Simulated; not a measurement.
Single-point calculation of C$_{3}$H$_{4}$N (charge −1)

- system: C$_{3}$H$_{4}$N, charge −1
- method: RKS wB97M-V/def2-TZVPPD

The geometry comes from this level: PBE0-D4/def2-TZVPD.

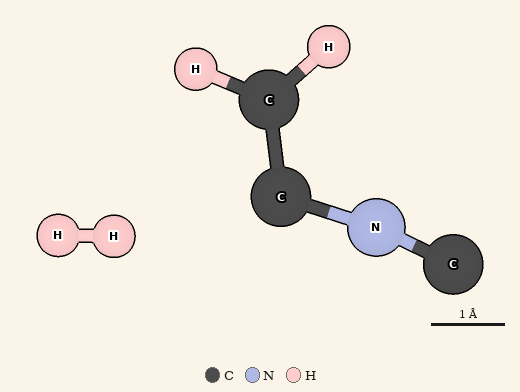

*The structure (ball-and-stick view, seen on its broad side).*

Bond lengths as drawn: C–C 1.34 Å, C–H 1.09 to 1.10 Å, C–N 1.17 to 1.38 Å and H–H 0.77 Å.

### The input
```yaml
crystal:
  periodic: [false, false, false]
  atoms:
    - {symbol: C, position_ang: [0.339549, 2.722955, 0.373716]}
    - {symbol: N, position_ang: [0.207166, 1.567038, 0.221497]}
    - {symbol: C, position_ang: [0.008426, 0.249614, -0.134992]}
    - {symbol: C, position_ang: [0.196209, -0.639435, 0.854519]}
    - {symbol: H, position_ang: [-0.707382, -1.966609, -2.195000]}
    - {symbol: H, position_ang: [-0.552630, -1.330591, -1.797767]}
    - {symbol: H, position_ang: [0.059932, -1.702478, 0.659099]}
    - {symbol: H, position_ang: [0.485930, -0.374574, 1.880350]}
basis:
  gaussian: {orbitals: "def2-TZVPPD.json"}
total_charge: -1
hamiltonian: {xc: {name: wB97M-V}}
```

Hardware: 2 threads of Arm Neoverse V1, 23 GiB of memory available, shared host.

Launched with:
```bash
dft run in.yaml --threads 2 --pin off --events-out ev --progress --plain --max-ram 4352MiB
```

### Log
```
Functional definition: wB97M-V
  name "wB97M-V"
  cite "Mardirossian & Head-Gordon, J. Chem. Phys. 144, 214110 (2016) doi:10.1063/1.4952647"
  cite "Becke, J. Chem. Phys. 107, 8554 (1997) doi:10.1063/1.475007"
  cite "Vydrov & Van Voorhis, J. Chem. Phys. 133, 244103 (2010) doi:10.1063/1.3521275"
  # Of w^i u^j: cxij and so on, Table III.
  parameter omega = 0.3/bohr
  parameter cx = 0.15
  parameter cx01 = 1.007
  parameter cx10 = 0.259
  parameter css00 = 0.443
  parameter css04 = -1.437
  parameter css10 = -4.535
  parameter css20 = -3.390
  parameter css43 = 4.278
  parameter cos00 = 1.000
  parameter cos10 = 1.358
  parameter cos20 = 2.924
  parameter cos21 = -8.812
  parameter cos60 = -1.390
  parameter cos61 = 9.142
  parameter b = 6.0
  parameter c = 0.01
  gx(w, u) = 1 - cx + cx01*u + cx10*w
  gss(w, u) = css00 + css04*u^4 + css10*w + css20*w^2 + css43*w^4*u^3
  gos(w, u) = cos00 + cos10*w + (cos20 + cos21*u)*w^2 + (cos60 + cos61*u)*w^6
  exchange = spin_sum(e_x_unif_sr(omega)*gx(b97_w, b97_u_x)) + cx*exact_x_sr(omega) + exact_x_lr(omega)
  correlation = spin_sum(e_c_pw_mod_same_spin*gss(b97_w, b97_u_same))
      + integral(e_c_pw_mod_opposite_spin*gos(b97_w_opposite, b97_u_opposite)) + vv10(b, c)
937 factors; their error is unknown
284 factors; integrals over basis functions are off by at most 3.9e-5 eV
mean field evaluation 1: about -4661.4047 eV, gradient 2.4e1 eV
mean field evaluation 2: about -4662.1515 eV, gradient 1.9e1 eV
mean field evaluation 4: about -4662.9076 eV, gradient 2.1e0 eV
mean field evaluation 8: about -4662.9262 eV, gradient 5.8e-2 eV
mean field evaluation 16: about -4662.9198 eV, gradient 6.6e-5 eV
mean field -4662.91978680 eV, -171.3591415244 hartree, gradient 6.8e-5 eV, S^2 0.000000; 0 other end points of the search recorded, 0 dependent functions left out
reference -4662.91984671 eV, -171.3591437259 hartree; 15, 15 occupied and 201, 201 virtual orbitals, 937 factors
Total energy: -4662.91984671 eV, -171.3591437259 hartree
```

### Results in brief

- outcome: converged
- total energy: −4662.9198 eV
- SCF solution under orbital rotations: stable
- wall time: 10 s (CPU time 18 s)
- peak memory: 0.52 GiB
